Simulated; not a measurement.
**C₄H₁₄N₃Sc: single points with varied inputs**

How do the results and run time of C₄H₁₄N₃Sc respond when the settings are drawn wide?

Computed with an electronic-structure code, Gaussian basis. Level: the settings change from run to run.

### 1 The relaxed structure

An earlier PBE0-D4 in a triple-zeta def2 set relaxation fixed the geometry.

SMILES `C[N](C)[Sc]([NH2])[N](C)C`, 22 atoms, charge 0, spin multiplicity 1.

Atoms are counted from 1 here; the program's logs count them from 0.

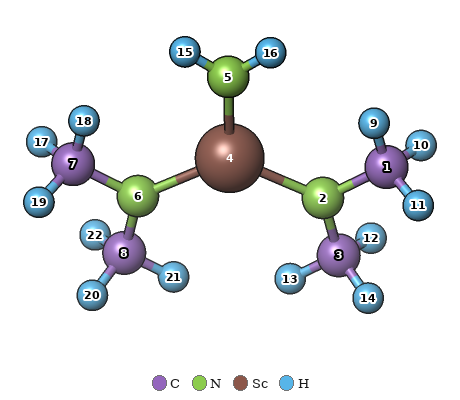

The structure; carbon purple, nitrogen green, scandium brown, hydrogen blue; atoms are numbered from 1 in the order of the file.

### 2 wB97X-V/def2-SVPD

Set apart from the defaults: multiplicity 3.

Contents of in.yaml:

```yaml
crystal:
  periodic: [false, false, false]
  atoms:
    - {symbol: C, position_ang: [1.376018, -0.731781, -2.580841]}
    - {symbol: N, position_ang: [0.923651, -0.878180, -1.219929]}
    - {symbol: C, position_ang: [1.346768, -2.131332, -0.657426]}
    - {symbol: Sc, position_ang: [-0.146231, 0.596708, -0.404714]}
    - {symbol: N, position_ang: [-0.545929, 2.222494, -1.508145]}
    - {symbol: N, position_ang: [-0.834082, 0.513820, 1.467317]}
    - {symbol: C, position_ang: [-1.593503, 1.629459, 1.974032]}
    - {symbol: C, position_ang: [-0.698216, -0.521396, 2.455104]}
    - {symbol: H, position_ang: [1.050183, 0.226060, -3.003935]}
    - {symbol: H, position_ang: [0.984367, -1.524798, -3.238100]}
    - {symbol: H, position_ang: [2.474611, -0.762912, -2.660813]}
    - {symbol: H, position_ang: [0.955564, -2.993255, -1.221992]}
    - {symbol: H, position_ang: [1.000904, -2.236883, 0.375397]}
    - {symbol: H, position_ang: [2.444242, -2.231760, -0.645469]}
    - {symbol: H, position_ang: [-1.074128, 3.035841, -1.218303]}
    - {symbol: H, position_ang: [-0.259145, 2.391139, -2.464111]}
    - {symbol: H, position_ang: [-2.613189, 1.338265, 2.273567]}
    - {symbol: H, position_ang: [-1.693510, 2.415434, 1.215824]}
    - {symbol: H, position_ang: [-1.119835, 2.090178, 2.855873]}
    - {symbol: H, position_ang: [-0.182622, -0.165342, 3.361788]}
    - {symbol: H, position_ang: [-0.121333, -1.365515, 2.065020]}
    - {symbol: H, position_ang: [-1.674583, -0.916258, 2.779877]}
basis:
  gaussian: {orbitals: def2-SVPD}
magnetization: {spin_polarized: true, initial_magnetization: 2}
hamiltonian: {xc: {name: wB97X-V}}
```

Launch:

```sh
$ dft run in.yaml --threads 4 --pin off --events-out ev --progress --plain --max-ram 46080MiB --backend cuda --devices 0, --max-vram 37GiB
```

Standard output:

```text
Functional definition: wB97X-V
  name "wB97X-V"
  cite "Mardirossian & Head-Gordon, Phys. Chem. Chem. Phys. 16, 9904 (2014) doi:10.1039/C3CP54374A"
  cite "Becke, J. Chem. Phys. 107, 8554 (1997) doi:10.1063/1.475007"
  cite "Vydrov & Van Voorhis, J. Chem. Phys. 133, 244103 (2010) doi:10.1063/1.3521275"
  parameter omega = 0.3/bohr
  parameter cx = 0.167
  parameter cx1 = 0.603
  parameter cx2 = 1.194
  parameter css0 = 0.556
  parameter css1 = -0.257
  parameter cos0 = 1.219
  parameter cos1 = -1.850
  parameter b = 6.0
  parameter c = 0.01
  exchange = spin_sum(e_x_unif_sr(omega)*poly(b97_u_x, 1 - cx, cx1, cx2)) + cx*exact_x_sr(omega) + exact_x_lr(omega)
  correlation = spin_sum(e_c_pw_same_spin*poly(b97_u_same, css0, css1))
      + integral(e_c_pw_opposite_spin*poly(b97_u_opposite, cos0, cos1)) + vv10(b, c)
2553 factors; their error is unknown
932 factors; integrals over basis functions are off by at most 6.1e-6 eV
mean field evaluation 1: about -29519.6814 eV, gradient 4.8e1 eV
mean field evaluation 2: about -29518.5301 eV, gradient 5.4e1 eV
mean field evaluation 4: about -29530.7880 eV, gradient 2.8e0 eV
mean field evaluation 8: about -29530.9145 eV, gradient 3.1e-1 eV
mean field evaluation 16: about -29530.9045 eV, gradient 9.7e-3 eV
mean field evaluation 32: about -29529.5186 eV, gradient 1.6e1 eV
mean field -29531.05770987 eV, -1085.2463539678 hartree, gradient 4.3e-5 eV, S^2 2.005741; 6 other end points of the search recorded, 0 dependent functions left out
reference -29531.05771335 eV, -1085.2463540959 hartree; 41, 39 occupied and 245, 247 virtual orbitals, 2553 factors
Total energy: -29531.05771335 eV, -1085.2463540959 hartree
```

It took 17 s on 1 × H100 (card shared with other runs) with 4 threads of AMD EPYC 7R13, shared host.

⟨S²⟩ 2.006.

### 3 revPBE0/def2-TZVPD

Set apart from the defaults: charge +1, multiplicity 2, restricted open-shell orbitals, density fitting with def2-universal-jkfit, a point charge of 1.00 e beside it, high accuracy.

Changes to in.yaml since step 2:

```diff
@@ -26,4 +26,7 @@
 basis:
-  gaussian: {orbitals: def2-SVPD}
-magnetization: {spin_polarized: true, initial_magnetization: 2}
-hamiltonian: {xc: {name: wB97X-V}}
+  gaussian: {orbitals: def2-TZVPD, fitting: {mean_field: def2-universal-jkfit}, point_charges: [{charge: 1.00, position_ang: [6.559, -0.246, 0.323]}]}
+total_charge: 1
+magnetization: {spin_polarized: false, initial_magnetization: 1}
+hamiltonian: {xc: {name: revPBE0}}
+accuracy: high
+output: {forces: true}
```

The command is unchanged.

Standard output:

```text
Functional definition: revPBE0
  name "revPBE0"
  cite "Zhang & Yang, Phys. Rev. Lett. 80, 890 (1998) doi:10.1103/PhysRevLett.80.890"
  cite "Adamo & Barone, J. Chem. Phys. 110, 6158 (1999) doi:10.1063/1.478522"
  cite "Perdew, Burke & Ernzerhof, Phys. Rev. Lett. 77, 3865 (1996) doi:10.1103/PhysRevLett.77.3865"
  parameter a = 0.25
  parameter kappa = 1.245
  parameter beta = 0.06672455060314922
  exchange = (1 - a)*pbe_x(kappa = kappa, mu = beta*pi^2/3) + a*exact_x
  correlation = pbe_c(beta = beta)
1047 factors; integrals over basis functions are off by at most 4.0e-1 eV
mean field evaluation 1: about -29504.3322 eV, gradient 1.2e2 eV
mean field evaluation 2: about -29504.3368 eV, gradient 1.2e2 eV
mean field evaluation 4: about -29522.5463 eV, gradient 7.4e1 eV
mean field evaluation 8: about -29534.8394 eV, gradient 1.9e1 eV
mean field evaluation 16: about -29535.3550 eV, gradient 1.4e1 eV
mean field evaluation 32: about -29151.6402 eV, gradient 2.6e2 eV
mean field evaluation 64: about -29466.1941 eV, gradient 1.3e2 eV
mean field evaluation 96: about -29529.6217 eV, gradient 6.7e0 eV
mean field -29535.98357050 eV, -1085.4273760072 hartree, gradient 2.2e-8 eV, S^2 0.750000; 7 other end points of the search recorded, 0 dependent functions left out
the calculation of the forces begins
reference -29535.98357808 eV, -1085.4273762857 hartree; 40, 39 occupied and 393, 394 virtual orbitals, 1047 factors
Total energy: -29535.98357808 eV, -1085.4273762857 hartree
Atom 0 at     1.376018    -0.731781    -2.580841 Å, force    -0.056425     0.245000    -0.481880 eV/Å
Atom 1 at     0.923651    -0.878180    -1.219929 Å, force     0.303508    -0.093448    -0.066250 eV/Å
Atom 2 at     1.346768    -2.131332    -0.657426 Å, force    -0.116987    -0.278641     0.298989 eV/Å
Atom 3 at    -0.146231     0.596708    -0.404714 Å, force     0.195935     0.658941    -2.305073 eV/Å
Atom 4 at    -0.545929     2.222494    -1.508145 Å, force     0.277667    -0.673904     0.556435 eV/Å
Atom 5 at    -0.834082     0.513820     1.467317 Å, force    -0.921869     0.049022     2.480479 eV/Å
Atom 6 at    -1.593503     1.629459     1.974032 Å, force    -0.216059     0.659511    -0.337228 eV/Å
Atom 7 at    -0.698216    -0.521396     2.455104 Å, force     0.318402    -0.641828    -0.025993 eV/Å
Atom 8 at     1.050183     0.226060    -3.003935 Å, force     0.026776    -0.061201    -0.008279 eV/Å
Atom 9 at     0.984367    -1.524798    -3.238100 Å, force     0.032754     0.048482     0.118839 eV/Å
Atom 10 at     2.474611    -0.762912    -2.660813 Å, force    -0.054476    -0.040816     0.047412 eV/Å
Atom 11 at     0.955564    -2.993255    -1.221992 Å, force     0.051193     0.108945     0.020527 eV/Å
Atom 12 at     1.000904    -2.236883     0.375397 Å, force     0.019328    -0.057633    -0.020138 eV/Å
Atom 13 at     2.444242    -2.231760    -0.645469 Å, force    -0.027095     0.014034    -0.071764 eV/Å
Atom 14 at    -1.074128     3.035841    -1.218303 Å, force    -0.064342     0.092843    -0.016556 eV/Å
Atom 15 at    -0.259145     2.391139    -2.464111 Å, force    -0.013066     0.010853    -0.092331 eV/Å
Atom 16 at    -2.613189     1.338265     2.273567 Å, force     0.158290    -0.130010     0.012592 eV/Å
Atom 17 at    -1.693510     2.415434     1.215824 Å, force     0.007211    -0.074148     0.053281 eV/Å
Atom 18 at    -1.119835     2.090178     2.855873 Å, force     0.011713    -0.205192    -0.031245 eV/Å
Atom 19 at    -0.182622    -0.165342     3.361788 Å, force    -0.142780     0.132499    -0.098792 eV/Å
Atom 20 at    -0.121333    -1.365515     2.065020 Å, force    -0.060862     0.052220     0.012849 eV/Å
Atom 21 at    -1.674583    -0.916258     2.779877 Å, force     0.033328     0.190156    -0.053045 eV/Å
Dipole moment:    -0.554871     0.099826     0.652405 e Å
```

Wall time 23 s (1 × H100 (card shared with other runs) with 4 threads of AMD EPYC 7R13, shared host).

Largest force 2.647 eV/Å.

### 4 PBE-QIDH/cc-pVTZ-DK

Options: multiplicity 3, density fitting with def2-universal-jkfit, a grid of angular degree 47.

Changes to in.yaml since step 3:

```diff
@@ -26,7 +26,5 @@
 basis:
-  gaussian: {orbitals: def2-TZVPD, fitting: {mean_field: def2-universal-jkfit}, point_charges: [{charge: 1.00, position_ang: [6.559, -0.246, 0.323]}]}
-total_charge: 1
-magnetization: {spin_polarized: false, initial_magnetization: 1}
-hamiltonian: {xc: {name: revPBE0}}
-accuracy: high
+  gaussian: {orbitals: cc-pVTZ-DK, fitting: {mean_field: def2-universal-jkfit}, final_grid: {core_spheres: 20, valence_spheres: 16, degree: 47}}
+magnetization: {spin_polarized: true, initial_magnetization: 2}
+hamiltonian: {xc: {name: PBE-QIDH}}
 output: {forces: true}
```

Same command.

Standard output:

```text
Functional definition: PBE-QIDH
  name "PBE-QIDH"
  cite "Brémond, Sancho-García, Pérez-Jiménez & Adamo, J. Chem. Phys. 141, 031101 (2014) doi:10.1063/1.4890314"
  cite "Perdew, Burke & Ernzerhof, Phys. Rev. Lett. 77, 3865 (1996) doi:10.1103/PhysRevLett.77.3865"
  parameter a = 3^(-1/3)
  parameter c = 1/3
  exchange = (1 - a)*pbe_x + a*exact_x
  correlation = (1 - c)*pbe_c + c*(mp2_os + mp2_ss)
1047 factors; integrals over basis functions are off by at most 9.4e-1 eV
mean field evaluation 1: about -29600.5123 eV, gradient 5.0e1 eV
mean field evaluation 2: about -29600.5170 eV, gradient 5.0e1 eV
mean field evaluation 4: about -29611.9964 eV, gradient 5.5e0 eV
mean field evaluation 8: about -29612.3310 eV, gradient 4.1e-1 eV
mean field evaluation 16: about -29612.3374 eV, gradient 3.0e-2 eV
mean field evaluation 32: about -29612.8344 eV, gradient 4.2e-1 eV
mean field -29612.84009359 eV, -1088.2518011357 hartree, gradient 2.1e-6 eV, S^2 2.013657; 3 other end points of the search recorded, 0 dependent functions left out
12 core orbitals not correlated: weight in the atoms' cores, before any rotation towards them, 1.000 or more for the frozen orbitals, at most 0.000 for the correlated occupied ones
reference -29612.84012504 eV, -1088.2518022911 hartree; 29, 27 occupied and 433, 435 virtual orbitals, 1047 factors
second order -50.30334570 eV of doubles, -0.00000000 eV of singles
the calculation of the forces begins
Total energy: -29629.60790694 eV, -1088.8680069103 hartree
Relativity: scalar
Atom 0 at     1.376018    -0.731781    -2.580841 Å, force     0.046667    -0.065617    -0.034415 eV/Å
Atom 1 at     0.923651    -0.878180    -1.219929 Å, force     0.053474    -0.143409     0.049889 eV/Å
Atom 2 at     1.346768    -2.131332    -0.657426 Å, force     0.067571     0.036711    -0.221802 eV/Å
Atom 3 at    -0.146231     0.596708    -0.404714 Å, force     1.262481     0.019841    -3.261148 eV/Å
Atom 4 at    -0.545929     2.222494    -1.508145 Å, force    -0.147770     0.279953     0.013418 eV/Å
Atom 5 at    -0.834082     0.513820     1.467317 Å, force    -1.606721    -0.033552     4.162952 eV/Å
Atom 6 at    -1.593503     1.629459     1.974032 Å, force    -0.275117     0.737310    -0.244718 eV/Å
Atom 7 at    -0.698216    -0.521396     2.455104 Å, force     0.323267    -0.725361     0.103822 eV/Å
Atom 8 at     1.050183     0.226060    -3.003935 Å, force     0.047319    -0.174297     0.107510 eV/Å
Atom 9 at     0.984367    -1.524798    -3.238100 Å, force     0.051511     0.122456     0.104237 eV/Å
Atom 10 at     2.474611    -0.762912    -2.660813 Å, force    -0.167605     0.010610     0.019785 eV/Å
Atom 11 at     0.955564    -2.993255    -1.221992 Å, force     0.048449     0.105716     0.108649 eV/Å
Atom 12 at     1.000904    -2.236883     0.375397 Å, force     0.054316    -0.008640    -0.127243 eV/Å
Atom 13 at     2.444242    -2.231760    -0.645469 Å, force    -0.156610     0.000759     0.029288 eV/Å
Atom 14 at    -1.074128     3.035841    -1.218303 Å, force     0.107610    -0.090694    -0.158203 eV/Å
Atom 15 at    -0.259145     2.391139    -2.464111 Å, force    -0.071803    -0.006026     0.192092 eV/Å
Atom 16 at    -2.613189     1.338265     2.273567 Å, force     0.410264    -0.202052    -0.117892 eV/Å
Atom 17 at    -1.693510     2.415434     1.215824 Å, force     0.107064    -0.329027     0.151589 eV/Å
Atom 18 at    -1.119835     2.090178     2.855873 Å, force     0.036009    -0.389865    -0.263844 eV/Å
Atom 19 at    -0.182622    -0.165342     3.361788 Å, force    -0.201210     0.170167    -0.382720 eV/Å
Atom 20 at    -0.121333    -1.365515     2.065020 Å, force    -0.165424     0.325067     0.004020 eV/Å
Atom 21 at    -1.674583    -0.916258     2.779877 Å, force     0.176259     0.359951    -0.235265 eV/Å
Dipole moment:    -0.539111     0.033042     1.337915 e Å
```

Wall time 19 s (1 × H100 (card shared with other runs) with 4 threads of AMD EPYC 7R13, shared host); peak host memory 2.5 GiB.

Largest force 4.462 eV/Å, dipole 6.93 D, ⟨S²⟩ 2.014.

### 5 BHLYP/ANO-RCC-VTZP

Changes to in.yaml since step 4:

```diff
@@ -26,5 +26,4 @@
 basis:
-  gaussian: {orbitals: cc-pVTZ-DK, fitting: {mean_field: def2-universal-jkfit}, final_grid: {core_spheres: 20, valence_spheres: 16, degree: 47}}
-magnetization: {spin_polarized: true, initial_magnetization: 2}
-hamiltonian: {xc: {name: PBE-QIDH}}
+  gaussian: {orbitals: ANO-RCC-VTZP}
+hamiltonian: {xc: {name: BHLYP}}
 output: {forces: true}
```

The command is unchanged.

Standard output:

```text
Functional definition: BHLYP
  name "BHLYP"
  cite "Becke, J. Chem. Phys. 98, 1372 (1993) doi:10.1063/1.464304"
  cite "Becke, Phys. Rev. A 38, 3098 (1988) doi:10.1103/PhysRevA.38.3098"
  cite "Lee, Yang & Parr, Phys. Rev. B 37, 785 (1988) doi:10.1103/PhysRevB.37.785"
  parameter a = 0.5
  exchange = (1 - a)*b88_x + a*exact_x
  correlation = lyp_c
3344 factors; their error is unknown
mean field evaluation 1: about -29627.4678 eV, gradient 9.8e1 eV
mean field evaluation 2: about -29599.9480 eV, gradient 1.5e2 eV
mean field evaluation 4: about -29647.6813 eV, gradient 5.2e0 eV
mean field evaluation 8: about -29647.7403 eV, gradient 4.4e-1 eV
mean field evaluation 16: about -29647.8614 eV, gradient 9.2e-4 eV
mean field -29647.86142280 eV, -1089.5388112455 hartree, gradient 1.5e-5 eV, S^2 0.000000; 0 other end points of the search recorded, 0 dependent functions left out
the calculation of the forces begins
reference -29647.86172996 eV, -1089.5388225337 hartree; 40, 40 occupied and 425, 425 virtual orbitals, 3344 factors
Total energy: -29647.86172996 eV, -1089.5388225337 hartree
Relativity: scalar
Atom 0 at     1.376018    -0.731781    -2.580841 Å, force     0.117844     0.006234    -0.312085 eV/Å
Atom 1 at     0.923651    -0.878180    -1.219929 Å, force     0.057766    -0.071559    -0.054240 eV/Å
Atom 2 at     1.346768    -2.131332    -0.657426 Å, force     0.103300    -0.290552     0.117257 eV/Å
Atom 3 at    -0.146231     0.596708    -0.404714 Å, force     0.001303    -0.006952     0.004456 eV/Å
Atom 4 at    -0.545929     2.222494    -1.508145 Å, force    -0.100149     0.410475    -0.278527 eV/Å
Atom 5 at    -0.834082     0.513820     1.467317 Å, force    -0.041819     0.006980     0.098020 eV/Å
Atom 6 at    -1.593503     1.629459     1.974032 Å, force    -0.178220     0.242698     0.143610 eV/Å
Atom 7 at    -0.698216    -0.521396     2.455104 Å, force     0.023869    -0.229885     0.235456 eV/Å
Atom 8 at     1.050183     0.226060    -3.003935 Å, force     0.104130    -0.295003     0.120574 eV/Å
Atom 9 at     0.984367    -1.524798    -3.238100 Å, force     0.118291     0.244764     0.202197 eV/Å
Atom 10 at     2.474611    -0.762912    -2.660813 Å, force    -0.337896     0.011802     0.025681 eV/Å
Atom 11 at     0.955564    -2.993255    -1.221992 Å, force     0.116853     0.264543     0.172856 eV/Å
Atom 12 at     1.000904    -2.236883     0.375397 Å, force     0.114455     0.026119    -0.330621 eV/Å
Atom 13 at     2.444242    -2.231760    -0.645469 Å, force    -0.335158     0.033299    -0.002562 eV/Å
Atom 14 at    -1.074128     3.035841    -1.218303 Å, force     0.208258    -0.304073    -0.136369 eV/Å
Atom 15 at    -0.259145     2.391139    -2.464111 Å, force    -0.123610    -0.041945     0.371484 eV/Å
Atom 16 at    -2.613189     1.338265     2.273567 Å, force     0.313185     0.089350    -0.094640 eV/Å
Atom 17 at    -1.693510     2.415434     1.215824 Å, force     0.025072    -0.234794     0.238302 eV/Å
Atom 18 at    -1.119835     2.090178     2.855873 Å, force    -0.144071    -0.140769    -0.272567 eV/Å
Atom 19 at    -0.182622    -0.165342     3.361788 Å, force    -0.155415    -0.107818    -0.278864 eV/Å
Atom 20 at    -0.121333    -1.365515     2.065020 Å, force    -0.185663     0.266619     0.132536 eV/Å
Atom 21 at    -1.674583    -0.916258     2.779877 Å, force     0.297677     0.120466    -0.101954 eV/Å
Dipole moment:    -0.002987     0.013551    -0.009000 e Å
```

Run time: 13 s. Hardware: 1 × H100 (card shared with other runs) with 4 threads of AMD EPYC 7R13, shared host; peak host memory 2 GiB.

Largest force 0.506 eV/Å, dipole 0.08 D.

### 6 wPBEh/STO-3G

Changes to in.yaml since step 5:

```diff
@@ -26,4 +26,3 @@
 basis:
-  gaussian: {orbitals: ANO-RCC-VTZP}
-hamiltonian: {xc: {name: BHLYP}}
-output: {forces: true}
+  gaussian: {orbitals: STO-3G}
+hamiltonian: {xc: {name: wPBEh}}
```

Launch:

```sh
$ dft run in.yaml --threads 4 --pin off --events-out ev --progress --plain --max-ram 46080MiB --backend cpu
```

Standard output:

```text
Functional definition: wPBEh
  name "wPBEh"
  cite "Heyd, Scuseria & Ernzerhof, J. Chem. Phys. 118, 8207 (2003) doi:10.1063/1.1564060"
  cite "Krukau, Vydrov, Izmaylov & Scuseria, J. Chem. Phys. 125, 224106 (2006) doi:10.1063/1.2404663"
  cite "Heyd & Scuseria, J. Chem. Phys. 120, 7274 (2004) doi:10.1063/1.1668634"
  cite "Ernzerhof & Perdew, J. Chem. Phys. 109, 3313 (1998) doi:10.1063/1.476928"
  cite "Perdew, Burke & Ernzerhof, Phys. Rev. Lett. 77, 3865 (1996) doi:10.1103/PhysRevLett.77.3865"
  parent pbe
  parameter a = 0.25
  parameter omega = 0.11/bohr
  exchange = wpbe_x - a*pbe_x_sr(omega) + a*exact_x_sr(omega)
  correlation = pbe_c
926 factors; integrals over basis functions are off by at most 1.0e-4 eV
143 factors; integrals over basis functions are off by at most 2.0e-7 eV
mean field evaluation 1: about -29214.4605 eV, gradient 2.5e1 eV
mean field evaluation 2: about -29213.5439 eV, gradient 3.1e1 eV
mean field evaluation 4: about -29216.1884 eV, gradient 8.1e-1 eV
mean field evaluation 8: about -29216.1461 eV, gradient 3.6e-3 eV
mean field -29216.14608028 eV, -1073.6735650351 hartree, gradient 2.3e-5 eV, S^2 0.000000; 0 other end points of the search recorded, 0 dependent functions left out
reference -29216.14612504 eV, -1073.6735666800 hartree; 40, 40 occupied and 27, 27 virtual orbitals, 926 factors
Total energy: -29216.14612504 eV, -1073.6735666800 hartree
```

It took 1.7 s on 4 threads of AMD EPYC 7R13, shared host.

(Continued in part 2 of 2.)
